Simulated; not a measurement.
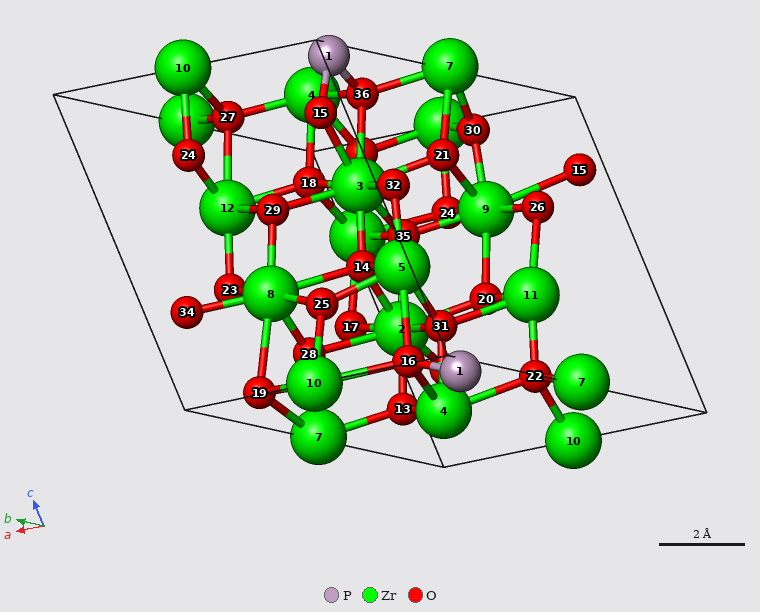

Figure 1. The structure as given in the input (ball-and-stick view of the cell of the calculation, seen at an oblique angle; atoms are numbered from 1 in the order of the input). An atom can appear more than once, as a periodic image.

## Zr11PO24: single-point calculation (part 1 of 2)

Zr11PO24 (defect cell, 36 atoms in the cell), computed with DFT PBE, scalar-relativistic, plane waves, PAW, spin-polarised.

The structure derives from an entry of the Crystallography Open Database. Figures and captions count atoms from 1; the log counts them from 0 in places.

Output:
```
Engine: dft, aarch64-unknown-linux-gnu
Pseudopotentials: kind: paw
Pseudopotential: P, paw, valence charge 5, recommended cutoff 420 eV (normal), P.paw
Pseudopotential: Zr, paw, valence charge 12, recommended cutoff 420 eV (normal), Zr.paw
Pseudopotential: O, paw, valence charge 6, recommended cutoff 420 eV (normal), O.paw
Functional definition: PBE
  parameter kappa = 0.804
  parameter beta = 0.06672455060314922
  exchange = pbe_x(kappa = kappa, mu = beta*pi^2/3)
  correlation = pbe_c(beta = beta)
Crystal: 36 atoms, lattice volume = 390.972 Å³
Basis set: ecut = 420 eV, 7567 PW (Γ), exchange–correlation on 96×96×128 points (8 copies of the dense FFT grid, shifted against one another)
Bands: 178, of which v1, the nominal top of the filled ones, is band 141 counted from 1 (140 counted from 0)
Symmetry: 1 space group operations
Space group: P1 (ITA 1), of the structure as read, at distance tolerance 7.3e-5 Å
Magnetic group: BNS 1.1 (UNI 1), of the structure as read, at distance tolerance 7.3e-5 Å
k-points: 8
Non-local potential: P, projectors of the file, l = 0: 2, l = 1: 2, l = 2: 2
Non-local potential: Zr, projectors of the file, l = 0: 3, l = 1: 2, l = 2: 2, l = 3: 2
Non-local potential: O, projectors of the file, l = 0: 2, l = 1: 2, l = 2: 1
PAW form: soft (Blöchl's): semilocal exchange-correlation on the pseudo side does not see the compensation charge
PAW one-centre angular grid: P, 110 points (default); XC on 64 Gauss nodes
PAW one-centre angular grid: Zr, 590 points (default); XC on 64 Gauss nodes
PAW one-centre angular grid: O, 110 points (default); XC on 64 Gauss nodes
Initial density: superposition of atomic densities (chi_scale 0.1, normalization cell, long waves kept (reshape's long-wave potential 0.37 eV rms))
Starting moments: Σ|m| = 1.4 μB on 9 of 36 sites
Initial wavefunctions: pseudopotential atomic-orbital guess
Functional: x = pbe(κ = 0.804, μ = 0.2195149727645171), c = pbe(β = 0.06672455060314922)
SCF iter   1: F=—  HF=-60445.088668 eV  |F-HF|=—  |Δ(HF+E_count)|=         —  Δρ=4.19e-2 (↑4.19e-2 ↓3.81e-2)  dr2=6.26e1  dr2_m=1.54e-1  M=0.024 μB ∫|m|=0.216 μB  β_m=0.30  ethr=3.10e-3  ⟨swp⟩=6.0  Hψ=10640  notcnv=0  defer=99
Mixer restart at iter 1: flushing history
preconditioner: auto → Kerker (q_TF=auto, 2.582 Å⁻¹)  [metal: Δε(μ)=0.022 eV  Ē_g=11.423 eV  σ=0.050 eV  W_gap=0.24  n_scr=108 (ndim 8)  ℏωp=26.1 eV  f_vac=0.000  D(μ)=15.52/eV (n_scr^D=112)]
spin=Collinear: Kerker preconditioning applied to the charge; magnetization (m = ρ↑ − ρ↓) channel mixes plain (no charge-response kernel on spin).
SCF iter   2: F=—  HF=-60442.400538 eV  |F-HF|=—  |Δ(HF+E_count)|=    2.69e0  Δρ=2.71e-2 (↑2.71e-2 ↓2.64e-2)  dr2=3.36e1  dr2_m=8.41e-2  M=0.021 μB ∫|m|=0.162 μB  β_m=0.57  ethr=3.10e-3  ⟨swp⟩=2.9  Hψ=4604  notcnv=0  defer=430
SCF iter   3: F=—  HF=-60450.101082 eV  |F-HF|=—  |Δ(HF+E_count)|=    7.70e0  Δρ=1.03e-2 (↑1.02e-2 ↓1.03e-2)  dr2=2.97e0  dr2_m=3.00e-3  M=0.025 μB ∫|m|=0.059 μB  β_m=0.64  ethr=3.10e-3  ⟨swp⟩=3.0  Hψ=5063  notcnv=0  defer=439
SCF iter   4: F=—  HF=-60450.703879 eV  |F-HF|=—  |Δ(HF+E_count)|=   6.03e-1  Δρ=6.04e-3 (↑6.04e-3 ↓5.10e-3)  dr2=6.97e-1  dr2_m=1.25e-2  M=0.249 μB ∫|m|=0.251 μB  β_m=0.82  ethr=1.06e-3  ⟨swp⟩=2.1  Hψ=4728  notcnv=0  defer=461
SCF iter   5: F=—  HF=-60450.868491 eV  |F-HF|=—  |Δ(HF+E_count)|=   1.65e-1  Δρ=7.26e-3 (↑7.26e-3 ↓5.44e-3)  dr2=2.34e-1  dr2_m=1.21e-1  M=0.998 μB ∫|m|=1.003 μB  β_m=0.91  ethr=2.48e-4  ⟨swp⟩=2.5  Hψ=4240  notcnv=0  defer=484
SCF iter   6: F=—  HF=-60450.997853 eV  |F-HF|=—  |Δ(HF+E_count)|=   1.29e-1  Δρ=1.61e-3 (↑1.61e-3 ↓1.47e-3)  dr2=6.49e-2  dr2_m=1.24e-3  M=1.000 μB ∫|m|=1.045 μB  β_m=0.91  ethr=8.34e-5  ⟨swp⟩=3.5  Hψ=4765  notcnv=0  defer=494
preconditioner: auto → Resta (q_TF=auto, 2.582 Å⁻¹)  ε∞=4.2  [insulator: Δε(μ)=0.900 eV  Ē_g=16.804 eV  σ=0.050 eV  W_gap=1.00  n_scr=108 (ndim 8)  ℏωp=30.2 eV  f_vac=0.014  D(μ)=0.00/eV (n_scr^D=0)  ε∞_Penn≈4.2]
spin=Collinear: Resta preconditioning applied to the charge; magnetization (m = ρ↑ − ρ↓) channel mixes plain (no charge-response kernel on spin).
SCF iter   7: F=—  HF=-60450.990805 eV  |F-HF|=—  |Δ(HF+E_count)|=   7.05e-3  Δρ=1.46e-3 (↑1.46e-3 ↓1.19e-3)  dr2=8.15e-3  dr2_m=4.27e-3  M=1.000 μB ∫|m|=1.059 μB  β_m=0.93  ethr=2.31e-5  ⟨swp⟩=2.7  Hψ=4739  notcnv=0  defer=499
SCF iter   8: F=—  HF=-60450.996781 eV  |F-HF|=—  |Δ(HF+E_count)|=   5.98e-3  Δρ=6.35e-4 (↑6.30e-4 ↓6.35e-4)  dr2=6.08e-3  dr2_m=7.26e-5  M=1.000 μB ∫|m|=1.050 μB  β_m=0.82  ethr=2.90e-6  ⟨swp⟩=2.9  Hψ=4597  notcnv=0  defer=499
SCF iter   9: F=—  HF=-60450.996478 eV  |F-HF|=—  |Δ(HF+E_count)|=   3.03e-4  Δρ=2.06e-4 (↑1.76e-4 ↓2.06e-4)  dr2=3.88e-4  dr2_m=4.01e-5  M=1.000 μB ∫|m|=1.047 μB  β_m=0.80  ethr=2.16e-6  ⟨swp⟩=2.0  Hψ=4392  notcnv=0  defer=499
SCF iter  10: F=—  HF=-60450.996535 eV  |F-HF|=—  |Δ(HF+E_count)|=   5.69e-5  Δρ=9.43e-5 (↑9.43e-5 ↓9.36e-5)  dr2=1.02e-4  dr2_m=5.40e-6  M=1.000 μB ∫|m|=1.048 μB  β_m=0.72  ethr=1.38e-7  ⟨swp⟩=2.0  Hψ=4384  notcnv=0  defer=499
SCF iter  11: F=—  HF=-60450.996539 eV  |F-HF|=—  |Δ(HF+E_count)|=   4.39e-6  Δρ=3.56e-5 (↑3.10e-5 ↓3.56e-5)  dr2=7.96e-6  dr2_m=1.82e-6  M=1.000 μB ∫|m|=1.048 μB  β_m=0.73  ethr=3.63e-8  ⟨swp⟩=2.0  Hψ=4322  notcnv=0  defer=499
SCF iter  12: F=—  HF=-60450.996754 eV  |F-HF|=—  |Δ(HF+E_count)|=   2.15e-4  Δρ=9.91e-6 (↑9.74e-6 ↓9.91e-6)  dr2=1.00e-6  dr2_m=5.10e-8  M=1.000 μB ∫|m|=1.048 μB  β_m=0.82  ethr=2.83e-9  ⟨swp⟩=2.5  Hψ=5104  notcnv=0  defer=499
SCF iter  13: F=—  HF=-60450.996755 eV  |F-HF|=—  |Δ(HF+E_count)|=   1.23e-6  Δρ=4.50e-6 (↑4.43e-6 ↓4.50e-6)  dr2=2.74e-7  dr2_m=8.06e-10  M=1.000 μB ∫|m|=1.048 μB  β_m=0.81  ethr=3.56e-10  ⟨swp⟩=2.1  Hψ=4373  notcnv=0  defer=499
SCF iter  14: F=—  HF=-60450.996755 eV  |F-HF|=—  |Δ(HF+E_count)|=   1.30e-7  Δρ=3.00e-6 (↑3.00e-6 ↓2.99e-6)  dr2=1.15e-7  dr2_m=2.00e-10  M=1.000 μB ∫|m|=1.048 μB  β_m=0.70  ethr=9.76e-11  ⟨swp⟩=2.0  Hψ=4392  notcnv=0  defer=499
SCF iter  15: F=-60450.996755 eV  HF=-60450.996755 eV  |F-HF|=2.57e-9  |Δ(HF+E_count)|=   2.52e-9  Δρ=7.48e-7 (↑7.48e-7 ↓7.36e-7)  dr2=6.70e-9  dr2_m=2.58e-10  M=1.000 μB ∫|m|=1.048 μB  ethr=3.56e-11  ⟨swp⟩=13.6  Hψ=13799  notcnv=0
SCF 1 converged in 15 iterations: F = -60450.996755 eV  dr2 = 6.70e-9
  greatest PAW one-centre occupation: 0.995 electrons in one spin orbital (limit 2), on the Zr atom at site 11 (counted from 0), in its partial waves of l = 0
```

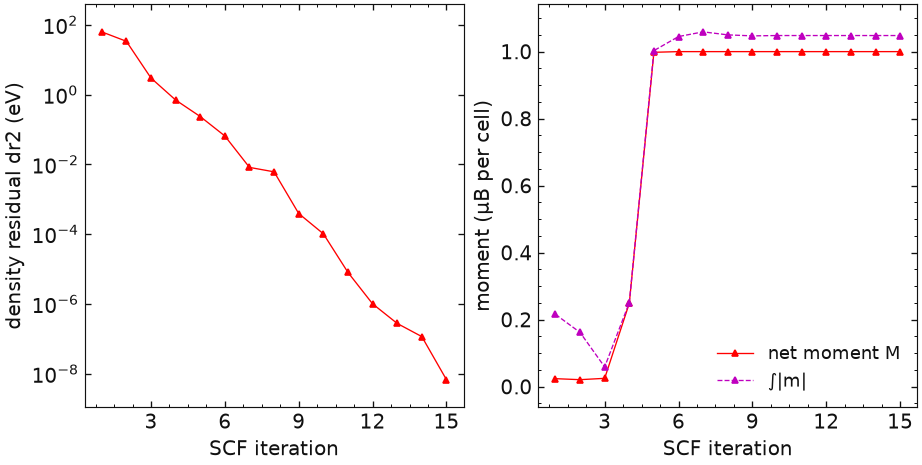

Figure 2. Convergence of the self-consistent field: density residual dr2 and magnetic moment against the SCF iteration. The residual falls at every step. The net moment goes from 0.0 to 1.0 μB per cell.

```
SCF converged after 15 iterations
Magnetization: 1.0000 μB (141.0000 up, 140.0000 down)
Absolute magnetization: 1.0551 μB (∫|ρ↑−ρ↓|, with the PAW one-centre terms)
Spin contamination: 0.0025 ħ² per cell (⟨S²⟩ above its minimum at these occupations)
Per-site moments (μB) at R_I (Å): [(0.13920146275989906, 0.6788761791677421), (0.006918806909542503, 0.8341089279970526), (0.006511236085130045, 0.835995397752188), (0.00671348444929102, 0.8400138434189538), (0.001932549078970531, 0.8413297190332116), (0.0013004260008564594, 0.8362635291850192), (0.006785923216535438, 0.8400934479191068), (0.0018586396142989136, 0.8406173652801818), (0.0012883259651169934, 0.8362776357449542), (0.008385422987422616, 0.868528353021774), (0.0005102986271642088, 0.8355161841373309), (0.0006127037582964547, 0.8319259144963032), (0.016547824152463236, 0.8341089279970526), (0.0003499689708672732, 0.835995397752188), (0.06322348573366135, 0.6788761791677421), (0.103836502128858, 0.7017367427889272), (0.0011665493360269936, 0.8445795377079309), (0.0002835163171547978, 0.8386502595119687), (0.10265181457597727, 0.7003008573147653), (0.0011704954953328606, 0.8445242847644004), (0.000280896100137129, 0.8388496267962814), (0.0004090697510464373, 0.8355161841373309), (0.0010446442561492723, 0.8459894000734471), (0.00026655840337703595, 0.8319259144963032), (0.0040316745336361716, 0.8652686213810866), (0.001125724188990403, 0.8509620745569069), (0.011907809416658633, 0.8629815992507444), (0.004137595667101143, 0.8506823980337266), (0.001931036400591806, 0.8556689768025376), (0.0018025959940152195, 0.8362776357449542), (0.004209255256342192, 0.850938865026877), (0.0019841662032386133, 0.8554886434735531), (0.0018110809405789696, 0.8362635291850192), (0.0008150592477694701, 0.8406173652801818), (0.0019287736057614178, 0.8535480954119778), (-0.0013902355978162703, 0.6937815812254826)]
Free energy (F): -60450.996755 eV
Harris-Foulkes:  -60450.996755 eV  (|F-HF|=2.57e-9)
Internal energy: -60450.996755 eV  (E = F + TS)
E sigma→0 (E₀):  -60450.996755 eV
Fermi energy:    14.810736 eV
--- Per-component energies (eV) ---
  E_band       = -706.119169
  E_kinetic    = 8026.950875
  E_local      = -13744.570577  (includes V_loc(G=0)·N_el)
  E_nonlocal   = 2015.373890
  E_hartree    = 4601.222084
  E_xc         = -3649.725123
  E_vxc        = -4472.637142  (∫ρ·V_xc dr)
  E_paw        = -36847.176777  (= ΣΔE_a)
  E_vpaw       = -1733.742363  (= ΣTr[D̂ρ^β])
  E_aug_tail   = 0.059884  (compensation charges beyond the density's cutoff)
  E_ewald      = -20853.131011
  E_smearing   = -0.000000  (= −TS)
  E_closure    = 0.000000  (closes the sum)
  Σ components = -60450.996755   (vs F -60450.996755, Δ=0.00e0)
--- Forces (eV/Å), atoms counted from 1 ---
  atom   1  P     -0.00424159    -0.01693029    -0.01077444
  atom   2  Zr     0.00713593     0.01636593     0.00099909
  atom   3  Zr    -0.00355841    -0.01024860    -0.01880903
  atom   4  Zr    -0.00574124    -0.01653236     0.00614929
  atom   5  Zr    -0.00533205     0.00936186    -0.01899219
  atom   6  Zr     0.00993082     0.01006152    -0.01311041
  atom   7  Zr    -0.01233991    -0.00280205     0.01008515
  atom   8  Zr     0.02456987    -0.00863868    -0.02039064
  atom   9  Zr     0.00898568     0.01109182    -0.00272464
  atom  10  Zr    -0.01728131    -0.00215763     0.00169150
  atom  11  Zr     0.00064544    -0.00533898     0.00713654
  atom  12  Zr     0.00524198     0.01190124    -0.00558538
  atom  13  O      0.00828334    -0.00281376    -0.00544182
  atom  14  O     -0.01418203    -0.00767431     0.01079263
  atom  15  O      0.00246856     0.01819853     0.00901358
  atom  16  O     -0.00377619     0.00113851     0.01432101
  atom  17  O      0.00177880    -0.00282845    -0.00243219
  atom  18  O      0.00675045     0.00397839     0.00661794
  atom  19  O      0.01385622     0.01054202    -0.00454213
  atom  20  O     -0.01400328     0.00124338    -0.00069089
  atom  21  O      0.00202087    -0.00469571     0.00207322
  atom  22  O      0.00918547     0.00379475    -0.00670892
  atom  23  O     -0.00234767    -0.00145096     0.01097629
  atom  24  O     -0.00036006    -0.00703071     0.00083436
  atom  25  O     -0.00150177    -0.00690697    -0.00169935
  atom  26  O     -0.00345351    -0.00089541     0.00823454
  atom  27  O      0.01436396     0.00513105     0.00030067
  atom  28  O      0.01001869    -0.00002007    -0.00192028
  atom  29  O     -0.01828208    -0.00143743     0.01441350
  atom  30  O      0.00146125    -0.01259746    -0.00421037
  atom  31  O     -0.00046952     0.00000469     0.01098717
  atom  32  O     -0.00036100    -0.01168421     0.01337329
  atom  33  O     -0.01072408     0.01261139     0.00073700
  atom  34  O      0.00106902     0.00655020    -0.00176203
  atom  35  O     -0.01267646     0.00041563    -0.00244795
  atom  36  O      0.00289307     0.00031983    -0.00647609
  max |Σ_I F_I| component: 2.73e-5 eV/Å
--- Band table (eV; the first three rows and the last of 16) ---
  k-point 0 ↑: bands = ["-36.1444", "-36.1258", "-36.1029", "-36.0859", "-36.0579", "-36.0406", "-35.9971", "-35.9731", "-35.9722", "-35.9567", "-35.9123", "-14.7712", "-14.7447", "-14.7423", "-14.7170", "-14.6900", "-14.6573", "-14.6499", "-14.5863", "-14.5564", "-14.5260", "-14.4794", "-14.3034", "-14.2834", "-14.2245", "-14.2195", "-14.2183", "-14.1582", "-14.1549", "-14.1382", "-14.1360", "-14.1124", "-14.0770", "-14.0601", "-14.0548", "-14.0492", "-14.0388", "-14.0346", "-14.0107", "-13.9997",
      "-13.9784", "-13.9575", "-13.9536", "-13.9149", "-8.4070", "-6.4466", "-6.2601", "-6.1730", "-5.8291", "-5.5434", "-5.4286", "-5.4076", "-5.2666", "-5.2183", "-5.0015", "-4.9537", "-4.8725", "-4.6457", "-4.5346", "-4.4903", "-4.4845", "-4.4336", "-4.3846", "-4.3554", "-4.3225", "-4.3141", "-4.1947", "-4.0720", "2.9630", "5.5165", "5.5854", "5.9350", "6.2231", "6.3123", "6.4315", "6.5868", "6.5993", "6.7059", "6.7509", "6.9598",
      "7.0016", "7.1436", "7.2584", "7.2937", "7.3397", "7.3829", "7.3883", "7.5859", "7.6130", "7.7731", "7.8954", "7.9676", "8.0548", "8.0708", "8.2401", "8.2864", "8.4076", "8.4332", "8.5027", "8.5469", "8.6062", "8.6940", "8.7662", "8.8406", "8.9841", "9.0587", "9.1522", "9.4097", "9.5210", "9.5298", "9.5736", "9.6820", "9.7231", "9.7908", "9.8383", "9.9075", "9.9168", "9.9355", "10.0105", "10.0487",
      "10.0897", "10.1325", "10.1601", "10.1827", "10.3416", "10.3883", "10.4397", "10.4600", "10.4908", "10.5415", "10.5754", "10.6438", "10.7053", "10.8031", "10.8637", "10.9662", "11.0288", "11.0529", "11.0963", "11.1599", "14.2435", "15.4363", "15.7050", "15.7710", "15.7721", "15.9596", "15.9681", "16.0260", "16.1017", "16.1126", "16.2149", "16.2189", "16.2847", "16.3302", "16.4016", "16.4763", "16.5153", "16.5434", "16.5620", "16.7420",
      "16.7717", "16.8015", "17.0136", "17.5567", "17.7527", "17.7942", "17.8737", "17.9760", "18.0214", "18.1228", "18.1352", "18.1635", "18.3649", "18.4381", "18.4793", "18.7087", "18.7937", "18.8572"]
```

Run time: the run behind this (36 atoms in its input) took 98 s (wall time) on 4 threads of Arm Neoverse V2, with a peak memory of 2.2 GiB. Command: `dft run input.yaml --threads 4 --pin off --max-ram 10240MiB --backend cpu --events-out ev --progress --plain --runs-dir out`. The host was shared, and the program was a development build.
